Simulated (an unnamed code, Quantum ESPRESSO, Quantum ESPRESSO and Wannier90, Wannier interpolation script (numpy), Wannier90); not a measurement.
## Mn4N: anomalous Hall and Nernst conductivities from Wannier functions

Wanted: a Wannier model of Mn4N with spin–orbit coupling, checked against the run, and its Hall response.

Method: PBE, plane waves, spinors with spin–orbit coupling; Wannier interpolation, in Quantum ESPRESSO and Wannier90.

**What experiment says.** Anomalous Hall conductivity: about -100 S/cm in size; a sputtered film at 4 K, from S. Isogami et al., arXiv:2012.02510 (2020).

Report form: the programs' logs are mostly left out.

## Step 1: The starting structure

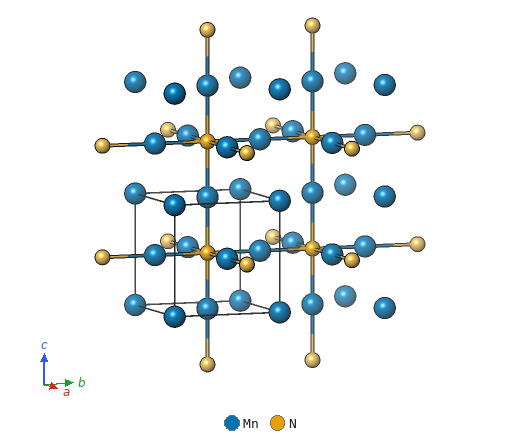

Start, viewed slightly off an axis; manganese blue, nitrogen orange. 1×2×2 cells are drawn. Some periodic images of atoms are drawn too.

 

## Step 2: The state with spin–orbit coupling

Without spin–orbit coupling the anomalous Hall conductivity of a collinear magnet vanishes, so the run uses two-component states. It also sets the energy scale for the windows of the Wannier step. With the coupling on, the direction of the moments lowers the symmetry and decides which components may be finite.

Starting order: ferri, corner against faces, majority spin along (0.58, 0.58, 0.58).

File scf.in:

```
&control
  calculation = 'scf', prefix = 'w', outdir = './tmp', pseudo_dir = './pseudo'
/
&system
  ibrav = 0, nat = 5, ntyp = 3
  ecutwfc = 82
  occupations = 'smearing', smearing = 'fd', degauss = 0.003675
  nbnd = 115
  noncolin = .true., lspinorb = .true.
  starting_magnetization(1) = 0.380, angle1(1) = 54.7356, angle2(1) = 45.0000
  starting_magnetization(2) = 0.100, angle1(2) = 125.2644, angle2(2) = -135.0000
/
&electrons
  conv_thr = 1e-09, mixing_beta = 0.4, mixing_mode = 'plain', electron_maxstep = 100
/
CELL_PARAMETERS angstrom
 3.86500000 0.00000000 0.00000000
 0.00000000 3.86500000 0.00000000
 0.00000000 0.00000000 3.86500000
ATOMIC_SPECIES
 Mn1 1.0 Mn.upf
 Mn2 1.0 Mn.upf
 N 1.0 N.upf
ATOMIC_POSITIONS crystal
 Mn1 0.00000000 0.00000000 0.00000000
 Mn2 0.50000000 0.50000000 0.00000000
 Mn2 0.50000000 0.00000000 0.50000000
 Mn2 0.00000000 0.50000000 0.50000000
 N 0.50000000 0.50000000 0.50000000
K_POINTS automatic
 6 6 6 0 0 0
```

On the command line:

```
OMP_NUM_THREADS=1 mpirun -n 16 pw.x -nk 8 -in scf.in > scf.out
```

Elapsed: 6.2 min, on 16 MPI ranks of Arm Neoverse N1, shared host.

Numbers from this step:

```
Fermi energy           : 16.64 eV
magnetization          : -0.91, -0.91, -0.91 μB
absolute magnetization : 9.91 μB
```

Spin moment in the sphere by atom:

```
atom  x (μB)  y (μB)  z (μB)  size
 Mn1    2.18    2.18    2.18  3.78
 Mn2   -0.96   -0.96   -0.96  1.66
 Mn3   -0.96   -0.96   -0.96  1.66
 Mn4   -0.96   -0.96   -0.96  1.66
  N5    0.08    0.08    0.08  0.13
```

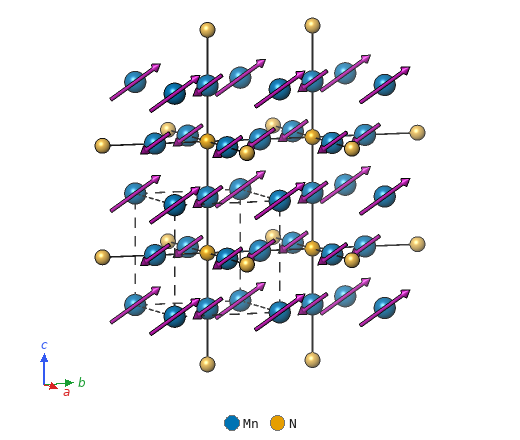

Spin moment in the sphere as arrows, the longest 3.78 μB. Each arrow also spans its atom, so small moments look longer than they are. 1×2×2 cells are drawn. Some periodic images of atoms are drawn too.

The run ends ferrimagnetic, in the typed pattern.

## Step 3: States along a path

A path that lies mostly off the mesh serves as the test of the interpolation.

File bands.in:

```
&control
  calculation = 'bands', prefix = 'w', outdir = './tmp', pseudo_dir = './pseudo', verbosity = 'low'
/
&system
  ibrav = 0, nat = 5, ntyp = 3
  ecutwfc = 82
  occupations = 'smearing', smearing = 'fd', degauss = 0.003675
  nbnd = 115
  noncolin = .true., lspinorb = .true.
  starting_magnetization(1) = 0.380, angle1(1) = 54.7356, angle2(1) = 45.0000
  starting_magnetization(2) = 0.100, angle1(2) = 125.2644, angle2(2) = -135.0000
/
&electrons
  conv_thr = 1e-09, mixing_beta = 0.4, mixing_mode = 'plain', electron_maxstep = 100, diago_full_acc = .true.
/
CELL_PARAMETERS angstrom
 3.86500000 0.00000000 0.00000000
 0.00000000 3.86500000 0.00000000
 0.00000000 0.00000000 3.86500000
ATOMIC_SPECIES
 Mn1 1.0 Mn.upf
 Mn2 1.0 Mn.upf
 N 1.0 N.upf
ATOMIC_POSITIONS crystal
 Mn1 0.00000000 0.00000000 0.00000000
 Mn2 0.50000000 0.50000000 0.00000000
 Mn2 0.50000000 0.00000000 0.50000000
 Mn2 0.00000000 0.50000000 0.50000000
 N 0.50000000 0.50000000 0.50000000
K_POINTS crystal_b
6
 0.00000000 0.00000000 0.00000000 10
 0.00000000 0.50000000 0.00000000 10
 0.50000000 0.50000000 0.00000000 10
 0.00000000 0.00000000 0.00000000 10
 0.50000000 0.50000000 0.50000000 10
 0.00000000 0.50000000 0.00000000 10
```

On the command line:

```
OMP_NUM_THREADS=1 mpirun -n 16 pw.x -nk 8 -in bands.in > bands.out
```

The job ended after 2.3 min (16 MPI ranks).

## Step 4: States on the Wannier mesh

This interface needs every point of a uniform mesh, without symmetry, and many empty states for the outer window.

File nscf.in:

```
&control
  calculation = 'nscf', prefix = 'w', outdir = './tmp', pseudo_dir = './pseudo', verbosity = 'low'
/
&system
  ibrav = 0, nat = 5, ntyp = 3
  ecutwfc = 82
  occupations = 'smearing', smearing = 'fd', degauss = 0.003675
  nbnd = 194
  noncolin = .true., lspinorb = .true.
  starting_magnetization(1) = 0.380, angle1(1) = 54.7356, angle2(1) = 45.0000
  starting_magnetization(2) = 0.100, angle1(2) = 125.2644, angle2(2) = -135.0000
  nosym = .true., noinv = .true.
/
&electrons
  conv_thr = 1e-09, mixing_beta = 0.4, mixing_mode = 'plain', electron_maxstep = 100, diago_full_acc = .true.
/
CELL_PARAMETERS angstrom
 3.86500000 0.00000000 0.00000000
 0.00000000 3.86500000 0.00000000
 0.00000000 0.00000000 3.86500000
ATOMIC_SPECIES
 Mn1 1.0 Mn.upf
 Mn2 1.0 Mn.upf
 N 1.0 N.upf
ATOMIC_POSITIONS crystal
 Mn1 0.00000000 0.00000000 0.00000000
 Mn2 0.50000000 0.50000000 0.00000000
 Mn2 0.50000000 0.00000000 0.50000000
 Mn2 0.00000000 0.50000000 0.50000000
 N 0.50000000 0.50000000 0.50000000
K_POINTS crystal
64
 0.0000000000 0.0000000000 0.0000000000 0.01562500
 0.0000000000 0.0000000000 0.2500000000 0.01562500
 0.0000000000 0.0000000000 0.5000000000 0.01562500
 ... (the rest of the uniform mesh)
```

On the command line:

```
OMP_NUM_THREADS=1 mpirun -n 16 pw.x -nk 8 -in nscf.in > nscf.out
```

It took 5.4 min on 16 MPI ranks.

## Step 5: Overlaps, projections and spin matrices

Overlaps between neighbouring points give spreads and the position operator; the spin matrices serve the spin current.

File pw2wan.in:

```
&inputpp
  outdir = './tmp', prefix = 'w', seedname = 'w'
  write_mmn = .true., write_amn = .true., write_spn = .true., spn_formatted = .true.
/
```

On the command line:

```
OMP_NUM_THREADS=1 mpirun -n 16 pw2wannier90.x -in pw2wan.in > pw2wannier90.out
```

Wall time 65 s (16 MPI ranks); 17 min of CPU time.

## Step 6: Wannier90

The subspace is chosen for smoothness across the zone with the frozen states kept; with no localisation steps the functions are the projections of the trial orbitals on that subspace.

File w.win:

```
num_wann = 80
num_bands = 162
exclude_bands = 1-32
dis_win_max = 64.11
dis_froz_max = 19.64
dis_num_iter = 100
dis_conv_tol = 1e-7
dis_mix_ratio = 0.8
num_iter = 0
conv_tol = 1e-6
conv_window = 4
num_print_cycles = 50
guiding_centres = true
spinors = true
spn_formatted = true
write_u_matrices = true
begin projections
f=0.000000,0.000000,0.000000:s;p;d
f=0.500000,0.500000,0.000000:s;p;d
f=0.500000,0.000000,0.500000:s;p;d
f=0.000000,0.500000,0.500000:s;p;d
f=0.500000,0.500000,0.500000:s;p
end projections
begin unit_cell_cart
ang
 3.86500000 0.00000000 0.00000000
 0.00000000 3.86500000 0.00000000
 0.00000000 0.00000000 3.86500000
end unit_cell_cart
begin atoms_frac
Mn 0.00000000 0.00000000 0.00000000
Mn 0.50000000 0.50000000 0.00000000
Mn 0.50000000 0.00000000 0.50000000
Mn 0.00000000 0.50000000 0.50000000
N 0.50000000 0.50000000 0.50000000
end atoms_frac
mp_grid = 4 4 4
begin kpoints
 0.0000000000 0.0000000000 0.0000000000
 0.0000000000 0.0000000000 0.2500000000
 0.0000000000 0.0000000000 0.5000000000
 ... (the rest of the uniform mesh)
end kpoints
```

On the command line:

```
OMP_NUM_THREADS=1 mpirun -n 16 wannier90.x w > wannier90.out
```

Read from the output:

```yaml
gauge_invariant_spread: 45.42 Å²
diagonal_spread: 2.10e-6 Å²
off_diagonal_spread: 36.08 Å²
total_spread: 81.50 Å²
```

## Step 7: Check of the interpolation

Before any sum the model is held against the path.

File w.win:

```
(the same file with)
geninterp = true
```

On the command line:

```
OMP_NUM_THREADS=1 postw90.x w > geninterp.out
```

The job ended after 6.6 s (1 MPI rank).

Wannier model against the run's bands. Electronic bands along the path, in eV, zero at the Fermi level; # counts the bands kept:

```
point    #27    #28    #29    #30    #31   #32   #33   #34
    Γ  -0.12  -0.10  -0.09  -0.06   0.70  0.70  1.32  1.32
    X  -0.22  -0.20  -0.10  -0.03   0.23  0.46  0.49  0.54
    M  -0.47  -0.43  -0.29  -0.28   0.47  0.51  0.52  0.55
    Γ  -0.12  -0.10  -0.09  -0.06   0.70  0.70  1.32  1.32
    R  -0.41  -0.39  -0.21  -0.19  -0.18  0.17  0.19  0.21
    X  -0.22  -0.20  -0.10  -0.03   0.23  0.46  0.49  0.54
```

The same for DFT:

```
point    #27    #28    #29    #30    #31   #32   #33   #34
    Γ  -0.12  -0.10  -0.09  -0.06   0.70  0.70  1.32  1.32
    X  -0.22  -0.20  -0.10  -0.03   0.23  0.46  0.49  0.54
    M  -0.47  -0.43  -0.29  -0.28   0.47  0.51  0.52  0.55
    Γ  -0.12  -0.10  -0.09  -0.06   0.70  0.70  1.32  1.32
    R  -0.41  -0.39  -0.21  -0.19  -0.18  0.17  0.19  0.21
    X  -0.22  -0.20  -0.10  -0.03   0.23  0.46  0.49  0.54
```

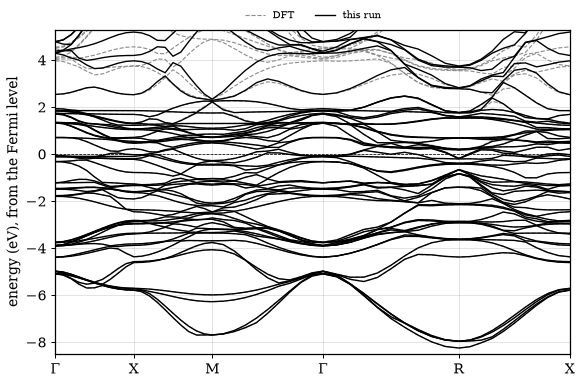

Electronic bands along the path; dashed: DFT.

Read from the output:

```yaml
miss_along_the_path_near_the_fermi_energy_r_m_s: 0.0037 eV
miss_along_the_path_near_the_fermi_energy_largest: 0.0329 eV
```

## Step 8: Hall conductivity by postw90

postw90 sums the same curvature point by point at zero temperature, here on a coarse mesh as a check of size and sign.

File w.win:

```
(the same file with)
berry = true
berry_task = ahc
berry_kmesh = 20 20 20
berry_curv_adpt_kmesh = 3
berry_curv_adpt_kmesh_thresh = 50
fermi_energy_min = 15.6416
fermi_energy_max = 17.6416
fermi_energy_step = 0.1
```

On the command line:

```
OMP_NUM_THREADS=1 mpirun -n 16 postw90.x w > ahc.out
```

T = 0 K, mesh [20, 20, 20]. Table of anomalous Hall conductivity, yz = zx = xy by shift of the Fermi energy, zero at the Fermi energy typed for the model:

```
shift of the Fermi energy (eV)  anomalous Hall conductivity, yz = zx = xy (S/cm)
                        -1.000                                             -34.5
                        -0.900                                              -6.7
                        -0.800                                             -20.6
                        -0.700                                             -41.7
                        -0.600                                              17.3
                        -0.500                                               157
                        -0.400                                             -48.3
                        -0.300                                              91.2
                        -0.200                                               352
                        -0.100                                               339
                         0.000                                               2.4
                         0.100                                              22.2
                         0.200                                              41.2
                         0.300                                               564
                         0.400                                               299
                         0.500                                               780
                         0.600                                               502
                         0.700                                               238
                         0.800                                             -51.6
                         0.900                                             -46.1
                         1.000                                               128
```

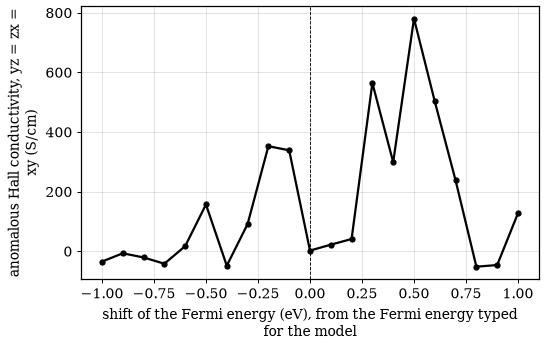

Anomalous Hall conductivity, yz = zx = xy, plotted against shift of the Fermi energy.

The scan is centred on the Fermi energy typed for the model. At zero temperature and on this coarse mesh it is a rough check: at zero shift it gives (2, 2, 2) S/cm, and the dense sum at 300 K, made further on, gives (134, 134, 134). The two lie far apart, so the check confirms nothing.

[end of part 1 of 2]

[Logs and program files are shortened in this print: banners, set-up blocks, solver, clock and traceback lines can be left out without a mark of their own.]

[Logs are printed without paths, hosts, clocks, repeated set-up lines and the standing remarks that a program may print on its own settings, such as how far it seeks lower states.]

[Hosts, paths, dates, database ids (printed as entryN), source tags and the programs' standing remarks are cut or masked in the printed files.]

[Where a cell is said to come from a database of computed structures, the database is the Materials Project.]

[Lattice constants of own cells that a recipe calls measured were typed without a cited source.]

[This study's Quantum ESPRESSO runs used version 7.5.]
